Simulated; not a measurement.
## InSe (R3m): mode 4 E against volume, fitted and tested on a withheld row

The database entry behind the starting cell differs from later determinations by our own check (c about 1.5 % long), so it need not match the best structure at ambient conditions.

System: InSe (R3m), 2 Se and 2 In in the cell. From the study “InSe (R3m): zone-centre modes under pressure”.

Method: DFT PBEsol+D3(BJ), scalar-relativistic, plane waves, PAW; PAW set soft_1. Settings shared by all rows: cutoff 420 eV, 12×12×12 k-mesh. 3 further members of the series met a limit of time or did not converge and are missing. With the field response the log warns that the k mesh is coarse for the force constants too, so the frequencies are to be taken as unconverged. These are harmonic frequencies at zero temperature: anharmonic shifts, linewidths and thermal expansion are left out. The PAW files were made for PBE; the program adapts parts of them to the functional of the run, but their partial waves stay those of PBE, an approximation that was not tested in this session. Only the zone centre was solved, so an instability at another wavevector cannot show here.

Without the LO-TO term; each mode is tracked from rest by its pattern, and modes that stay within 0.3 cm⁻¹ of each other stand once; shape and atoms are relaxed in each cell where symmetry leaves them free.

The table, with one value held back:

```
volume (Å³/atom)  mode 4 E (cm⁻¹)
          26.283            40.93
          26.831            40.30
          27.378                ?
          27.926            39.08
          28.473            38.53
```

In doubt: the program warns that the response may not be converged on this k-mesh (in some of the runs), which bears on the force constants and all frequencies.

Q: What mode 4 E should the row at volume = 27.378 Å³/atom hold? Fit a suitable law to the other rows.

**Law.** A mode with a constant Grüneisen parameter γ obeys ln ω = const − γ ln V, a straight line in u = ln(V/27.378). In symbols, ln ω = c0 + c1 u, with mode 4 E in cm⁻¹.

**Fit.** Least squares on 4 rows: the means are -4.9125e-4 for u and 3.68133 for ln ω; the sums about the means are Sxx = 0.00400302 and Sxy = -0.0030374. So c1 = Sxy/Sxx = -0.75878 and c0 = 3.68133 − c1 × (-4.9125e-4) = 3.68095.

```
volume (Å³/atom)          u    ln ω  computed     fit  computed − fit
          26.283  -0.040817  3.7119     40.93  40.932          -0.002
          26.831  -0.020182  3.6964     40.30  40.296           0.004
          27.926   0.019818  3.6656     39.08  39.092          -0.012
          28.473   0.039216  3.6514     38.53  38.521           0.009
```

The slope gives γ = −c1 = 0.759: the frequency falls as the cell expands.

**Prediction.** At volume = 27.378 Å³/atom, u = 0, the fit gives ln ω = 3.6810, so the law predicts 39.684 cm⁻¹. The computed value is 39.69 cm⁻¹, within one unit of its last digit of the prediction. The row lies between fitted rows, so this is an interpolation.

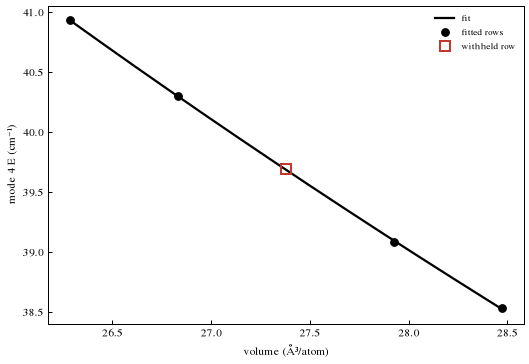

The rows, the fitted law and the withheld row.

Measured cost of this study's runs, whether or not they are used above (PBEsol+D3(BJ), InSe, 4 atoms, k-mesh 12×12×12, cutoff 420 eV), all on 8 threads of Arm Neoverse N1, shared host:

| run | runs | wall time |
| --- | --- | --- |
| cell relaxation | 6 | 39 s to 3.1 min each |
| DFPT phonons | 5 | 20 to 22 min each |

[Logs are printed without paths, hosts, clocks, repeated set-up lines and the standing remarks that a program may print on its own settings, such as how far it seeks lower states.]

[Hosts, paths, dates, database ids (printed as entryN), source tags and the programs' standing remarks are cut or masked in the printed files.]
